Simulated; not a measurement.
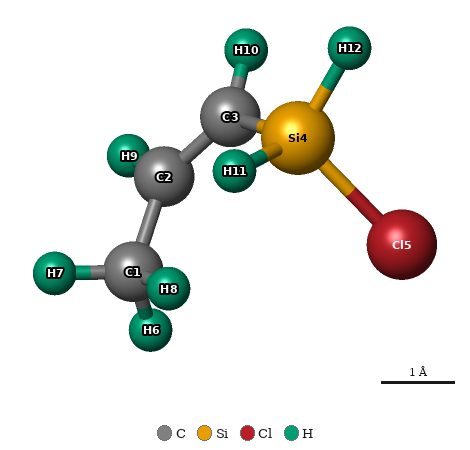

**Figure 1.** The input geometry (ball-and-stick view, seen at a tilt; atoms are numbered from 1 in the order of the input). Bond lengths as drawn: Cl–Si 2.07 Å, C–C 1.33 to 1.49 Å, C–H 1.09 Å, C–Si 1.85 Å and H–Si 1.48 Å.

Molecular dynamics of C3H7ClSi (part 1 of 2)

- system: C3H7ClSi
- method: RKS r2SCAN-d3bjatm/6-31G*

The geometry comes from this level: PBE0-D4/def2-TZVP. Figures and captions count atoms from 1; the log counts them from 0 in places.

**Log**
```
Functional definition: r2SCAN
  name "r2SCAN"
  cite "Furness, Kaplan, Ning, Perdew & Sun, J. Phys. Chem. Lett. 11, 8208 (2020) doi:10.1021/acs.jpclett.0c02405"
  cite "Furness, Kaplan, Ning, Perdew & Sun, J. Phys. Chem. Lett. 11, 9248 (2020) doi:10.1021/acs.jpclett.0c03077"
  parent r2scan
  parameter k0 = 0.174
  parameter k1 = 0.065
  parameter a1 = 4.9479
  exchange = r2scan_x(k0 = k0, k1 = k1, a1 = a1)
  correlation = r2scan_c
1238 factors; their error is unknown
mean field evaluation 1: about -23615.4871 eV, gradient 5.0e1 eV
mean field evaluation 2: about -23611.1786 eV, gradient 6.2e1 eV
mean field evaluation 4: about -23621.6994 eV, gradient 3.6e0 eV
mean field evaluation 8: about -23621.6378 eV, gradient 3.7e-1 eV
mean field evaluation 16: about -23621.6380 eV, gradient 1.3e-5 eV
mean field -23621.63802353 eV, -868.0791860435 hartree, gradient 1.3e-5 eV, S^2 0.000000; 0 other end points of the search recorded, 0 dependent functions left out
the calculation of the forces begins
reference -23621.63803290 eV, -868.0791863877 hartree; 28, 28 occupied and 69, 69 virtual orbitals, 1238 factors
md step     0: t =     0.00 fs  T =   700.0 K  F+E_penalty+E_count = -23621.72486990 eV  E_kin = 0.904820 eV  conserved = -23620.82004991 eV  (27 SCF iters)
these checks for a lower state are left out or cut short: starts, cluster_reference, orbital_swaps, neighbouring_geometries, increment
1238 factors; their error is unknown
mean field -23621.61592800 eV, -868.0783740478 hartree, gradient 8.3e-6 eV, S^2 0.000000; 0 other end points of the search recorded, 0 dependent functions left out
[... from here on the field's lines of each further geometry are left out, up to the last ...]
md step     1: t =     0.50 fs  T =   683.8 K  F+E_penalty+E_count = -23621.70271928 eV  E_kin = 0.883867 eV  conserved = -23620.81885257 eV  (31 SCF iters)
md step     2: t =     1.00 fs  T =   630.1 K  F+E_penalty+E_count = -23621.63164574 eV  E_kin = 0.814418 eV  conserved = -23620.81722942 eV  (31 SCF iters)
md step     3: t =     1.50 fs  T =   556.4 K  F+E_penalty+E_count = -23621.53493074 eV  E_kin = 0.719218 eV  conserved = -23620.81571946 eV  (33 SCF iters)
md step     4: t =     2.00 fs  T =   480.3 K  F+E_penalty+E_count = -23621.43534467 eV  E_kin = 0.620801 eV  conserved = -23620.81456168 eV  (32 SCF iters)
md step     5: t =     2.50 fs  T =   415.5 K  F+E_penalty+E_count = -23621.35089815 eV  E_kin = 0.537119 eV  conserved = -23620.81381531 eV  (33 SCF iters)
md step     6: t =     3.00 fs  T =   371.4 K  F+E_penalty+E_count = -23621.29346446 eV  E_kin = 0.480067 eV  conserved = -23620.81346082 eV  (32 SCF iters)
md step     7: t =     3.50 fs  T =   352.3 K  F+E_penalty+E_count = -23621.26877993 eV  E_kin = 0.455414 eV  conserved = -23620.81346499 eV  (31 SCF iters)
md step     8: t =     4.00 fs  T =   358.3 K  F+E_penalty+E_count = -23621.27682052 eV  E_kin = 0.463154 eV  conserved = -23620.81381174 eV  (31 SCF iters)
md step     9: t =     4.50 fs  T =   385.1 K  F+E_penalty+E_count = -23621.31206302 eV  E_kin = 0.497762 eV  conserved = -23620.81450586 eV  (30 SCF iters)
md step    10: t =     5.00 fs  T =   424.2 K  F+E_penalty+E_count = -23621.36357652 eV  E_kin = 0.548313 eV  conserved = -23620.81554618 eV  (31 SCF iters)
md step    11: t =     5.50 fs  T =   463.3 K  F+E_penalty+E_count = -23621.41535851 eV  E_kin = 0.598874 eV  conserved = -23620.81686324 eV  (30 SCF iters)
md step    12: t =     6.00 fs  T =   487.5 K  F+E_penalty+E_count = -23621.44787252 eV  E_kin = 0.630142 eV  conserved = -23620.81822237 eV  (32 SCF iters)
md step    13: t =     6.50 fs  T =   482.5 K  F+E_penalty+E_count = -23621.44219565 eV  E_kin = 0.623697 eV  conserved = -23620.81911542 eV  (31 SCF iters)
md step    14: t =     7.00 fs  T =   441.0 K  F+E_penalty+E_count = -23621.38805757 eV  E_kin = 0.569990 eV  conserved = -23620.81881309 eV  (32 SCF iters)
md step    15: t =     7.50 fs  T =   370.2 K  F+E_penalty+E_count = -23621.29450776 eV  E_kin = 0.478582 eV  conserved = -23620.81679438 eV  (31 SCF iters)
md step    16: t =     8.00 fs  T =   296.6 K  F+E_penalty+E_count = -23621.19604146 eV  E_kin = 0.383355 eV  conserved = -23620.81366593 eV  (31 SCF iters)
md step    17: t =     8.50 fs  T =   256.3 K  F+E_penalty+E_count = -23621.14172034 eV  E_kin = 0.331332 eV  conserved = -23620.81146989 eV  (48 SCF iters)
md step    18: t =     9.00 fs  T =   273.7 K  F+E_penalty+E_count = -23621.16464418 eV  E_kin = 0.353721 eV  conserved = -23620.81211394 eV  (32 SCF iters)
md step    19: t =     9.50 fs  T =   341.3 K  F+E_penalty+E_count = -23621.25502076 eV  E_kin = 0.441192 eV  conserved = -23620.81515821 eV  (32 SCF iters)
the calculation of the forces begins
reference -23621.27980630 eV, -868.0660218030 hartree; 28, 28 occupied and 69, 69 virtual orbitals, 1238 factors
1238 factors; their error is unknown
mean field evaluation 192: about -23621.3296 eV, gradient 4.1e0 eV
mean field -23621.27979700 eV, -868.0660214613 hartree, gradient 1.0e-5 eV, S^2 0.000000; 1 other end points of the search recorded, 0 dependent functions left out
the calculation of the forces begins
reference -23621.27980630 eV, -868.0660218030 hartree; 28, 28 occupied and 69, 69 virtual orbitals, 1238 factors
md step    20: t =    10.00 fs  T =   425.2 K  F+E_penalty+E_count = -23621.36643233 eV  E_kin = 0.549676 eV  conserved = -23620.81827105 eV  (48 SCF iters)
```

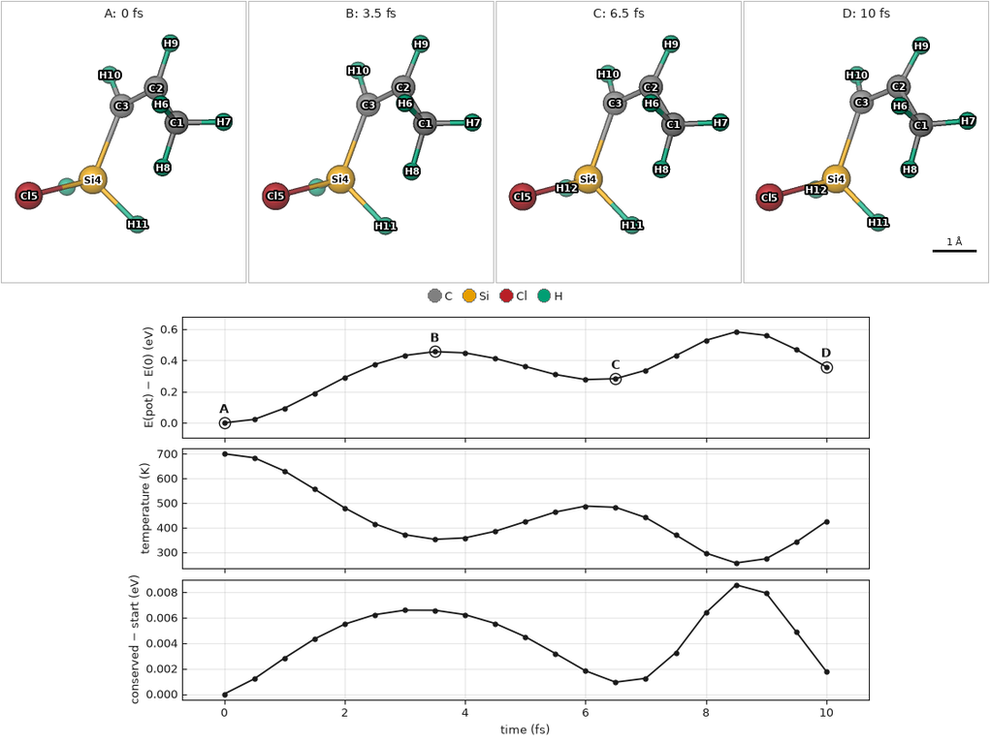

**Figure 2.** Frames of the molecular dynamics (ball-and-stick, seen at an oblique angle) above the curves, on which the letters mark them. The trajectory kept here has 21 frames over 10 fs. The temperature starts at 700 K, ranges from 256 to 700 K and averages 387 K over the second half. The potential energy ends 0.358 eV above its first value. The conserved quantity stays within 0.0086 eV. After an unweighted best fit of the last frame on the first, the root-mean-square displacement is 0.11 Å.

```
Total energy: -23621.36644163 eV, -868.0692055926 hartree
Atom 0 at    -0.832166     0.134744     1.415462 Å, force     1.658526     1.658274     0.293774 eV/Å
Atom 1 at     0.646521     0.275018     1.017260 Å, force    -0.089321    -1.565238    -0.391539 eV/Å
Atom 2 at     1.197278     0.092451    -0.217796 Å, force    -4.122659    -0.348495     0.777052 eV/Å
Atom 3 at     0.075619    -0.466187    -1.626744 Å, force     1.103062     0.365494    -0.263286 eV/Å
Atom 4 at    -1.019760     1.073832    -2.476693 Å, force     0.010403     0.268098    -0.103881 eV/Å
Atom 5 at    -1.107963     1.175747     1.630985 Å, force    -0.498111     0.007232     0.243630 eV/Å
Atom 6 at    -0.975573    -0.431095     2.336238 Å, force     0.187259    -0.156437     0.098447 eV/Å
Atom 7 at    -1.504019    -0.212851     0.662796 Å, force    -0.357749    -0.414814    -0.810224 eV/Å
Atom 8 at     1.339430     0.357524     1.861514 Å, force    -0.149155     0.350540     0.072778 eV/Å
Atom 9 at     2.216570     0.024995    -0.304282 Å, force     2.690844     0.230065    -0.338471 eV/Å
Atom 10 at    -0.974638    -1.408681    -1.276040 Å, force    -0.249843    -0.503529     0.355096 eV/Å
Atom 11 at     0.951352    -1.074840    -2.679998 Å, force    -0.183257     0.108811     0.066625 eV/Å
Dipole moment:     0.193849    -0.227889     0.544421 e Å
```

**Trajectory as extended XYZ (Å, eV, eV/Å), 17 of the 21 frames kept, from step=0 to step=20**
```
12
Properties=species:S:1:pos:R:3:forces:R:3 step=0 time_fs=0.0 energy=-23621.72487 temperature=700.0
C    -0.8131    0.2111    1.4138   -0.0622  -0.0014   0.0382
C     0.6150    0.2832    1.0049   -0.0909   0.0893   0.4253
C     1.1043    0.0365   -0.2120    0.1882  -0.1399  -0.5303
Si    0.1088   -0.4928   -1.6785    0.0879  -0.1650   0.0199
Cl   -1.0141    1.0738   -2.4243   -0.1716   0.2213  -0.1255
H    -1.1626    1.1959    1.7401   -0.0641   0.1295   0.0504
H    -0.9371   -0.4630    2.2670   -0.0344  -0.0865   0.1241
H    -1.4664   -0.1264    0.6077   -0.0961  -0.0376  -0.0872
H     1.3063    0.5810    1.7935    0.0817   0.0473   0.1396
H     2.1760    0.1550   -0.3581    0.1569   0.0251  -0.0185
H    -0.8541   -1.5735   -1.3549   -0.0310  -0.0541  -0.0011
H     1.0138   -0.9360   -2.7651    0.0356  -0.0280  -0.0348
12
Properties=species:S:1:pos:R:3:forces:R:3 step=1 time_fs=0.5 energy=-23621.70272 temperature=683.8
C    -0.8140    0.2066    1.4148   -0.2596  -0.2096  -0.3824
C     0.6157    0.2848    1.0065   -0.0516  -0.1446   0.1804
C     1.1070    0.0394   -0.2123    1.1513  -0.0469  -0.5729
Si    0.1072   -0.4911   -1.6760   -0.0064  -0.2597   0.0621
Cl   -1.0143    1.0736   -2.4269   -0.1646   0.2323  -0.1281
H    -1.1471    1.1963    1.7280   -0.2073   0.2284   0.1359
H    -0.9415   -0.4658    2.2702   -0.0112  -0.0287   0.1025
H    -1.4834   -0.1377    0.6007    0.2856   0.1554   0.3053
H     1.3140    0.5641    1.7908    0.0901   0.1126   0.2639
H     2.2165    0.1471   -0.3591   -0.9661  -0.0550   0.1199
H    -0.8694   -1.5712   -1.3506    0.0908   0.0539  -0.0217
H     1.0104   -0.9421   -2.7584    0.0489  -0.0382  -0.0650
12
Properties=species:S:1:pos:R:3:forces:R:3 step=2 time_fs=1.0 energy=-23621.63165 temperature=630.1
C    -0.8150    0.2021    1.4158   -0.4227  -0.3715  -0.7178
C     0.6164    0.2864    1.0081    0.0097  -0.3680  -0.0500
C     1.1099    0.0423   -0.2127    1.8412   0.0040  -0.5631
Si    0.1056   -0.4895   -1.6735   -0.0921  -0.3470   0.0986
Cl   -1.0145    1.0735   -2.4294   -0.1571   0.2423  -0.1301
H    -1.1322    1.1974    1.7163   -0.3374   0.2995   0.2093
H    -0.9458   -0.4687    2.2736    0.0124   0.0343   0.0732
H    -1.4997   -0.1485    0.5945    0.6171   0.3218   0.6310
H     1.3219    0.5476    1.7888    0.0825   0.1668   0.3641
H     2.2546    0.1391   -0.3598   -1.8201  -0.0886   0.2166
H    -0.8845   -1.5688   -1.3463    0.2073   0.1538  -0.0400
H     1.0070   -0.9483   -2.7520    0.0593  -0.0473  -0.0917
12
Properties=species:S:1:pos:R:3:forces:R:3 step=4 time_fs=2.0 energy=-23621.43535 temperature=480.3
C    -0.8173    0.1929    1.4173   -0.6161  -0.4841  -1.1050
C     0.6177    0.2894    1.0113    0.2018  -0.7699  -0.4285
C     1.1169    0.0482   -0.2138    2.5377   0.0261  -0.4274
Si    0.1024   -0.4862   -1.6685   -0.2219  -0.4869   0.1522
Cl   -1.0150    1.0732   -2.4345   -0.1419   0.2597  -0.1330
H    -1.1049    1.2016    1.6943   -0.5406   0.3138   0.3101
H    -0.9545   -0.4740    2.2810    0.0601   0.1626   0.0055
H    -1.5272   -0.1676    0.5871    1.0873   0.5527   1.0436
H     1.3383    0.5157    1.7875   -0.0007   0.2383   0.4669
H     2.3163    0.1224   -0.3595   -2.8430  -0.0676   0.3136
H    -0.9130   -1.5626   -1.3381    0.4087   0.3152  -0.0663
H     1.0007   -0.9611   -2.7398    0.0686  -0.0600  -0.1318
12
Properties=species:S:1:pos:R:3:forces:R:3 step=5 time_fs=2.5 energy=-23621.35090 temperature=415.5
C    -0.8186    0.1882    1.4177   -0.6421  -0.4200  -1.1668
C     0.6184    0.2907    1.0128    0.3274  -0.9452  -0.5651
C     1.1211    0.0511   -0.2144    2.6357   0.0143  -0.3237
Si    0.1007   -0.4847   -1.6660   -0.2603  -0.5355   0.1692
Cl   -1.0152    1.0731   -2.4371   -0.1343   0.2672  -0.1340
H    -1.0931    1.2049    1.6844   -0.6103   0.2487   0.3372
H    -0.9586   -0.4762    2.2847    0.0834   0.2208  -0.0252
H    -1.5373   -0.1753    0.5870    1.2215   0.6148   1.1306
H     1.3465    0.5006    1.7885   -0.0787   0.2577   0.4655
H     2.3375    0.1137   -0.3583   -3.0970  -0.0324   0.3286
H    -0.9259   -1.5585   -1.3342    0.4880   0.3725  -0.0728
H     0.9978   -0.9677   -2.7341    0.0667  -0.0628  -0.1438
12
Properties=species:S:1:pos:R:3:forces:R:3 step=6 time_fs=3.0 energy=-23621.29346 temperature=371.4
C    -0.8200    0.1834    1.4178   -0.6182  -0.2790  -1.1526
C     0.6192    0.2918    1.0142    0.4643  -1.1034  -0.6655
C     1.1259    0.0540   -0.2152    2.6126  -0.0064  -0.2079
Si    0.0991   -0.4832   -1.6634   -0.2787  -0.5684   0.1800
Cl   -1.0155    1.0730   -2.4396   -0.1267   0.2740  -0.1346
H    -1.0827    1.2088    1.6754   -0.6599   0.1407   0.3513
H    -0.9625   -0.4779    2.2884    0.1059   0.2709  -0.0495
H    -1.5445   -0.1815    0.5896    1.2888   0.6415   1.1419
H     1.3546    0.4861    1.7906   -0.1769   0.2694   0.4327
H     2.3512    0.1050   -0.3563   -3.2220   0.0111   0.3284
H    -0.9377   -1.5535   -1.3305    0.5506   0.4126  -0.0742
H     0.9951   -0.9744   -2.7288    0.0602  -0.0630  -0.1500
```

The run behind this (12 atoms in its input) took 44 s (wall time) on 4 threads of Arm Neoverse V2. Command: `dft run in.yaml --threads 4 --pin off --events-out ev --progress --plain --max-ram 10444MiB`. The host was shared, so the time is rough. The program was a development build.
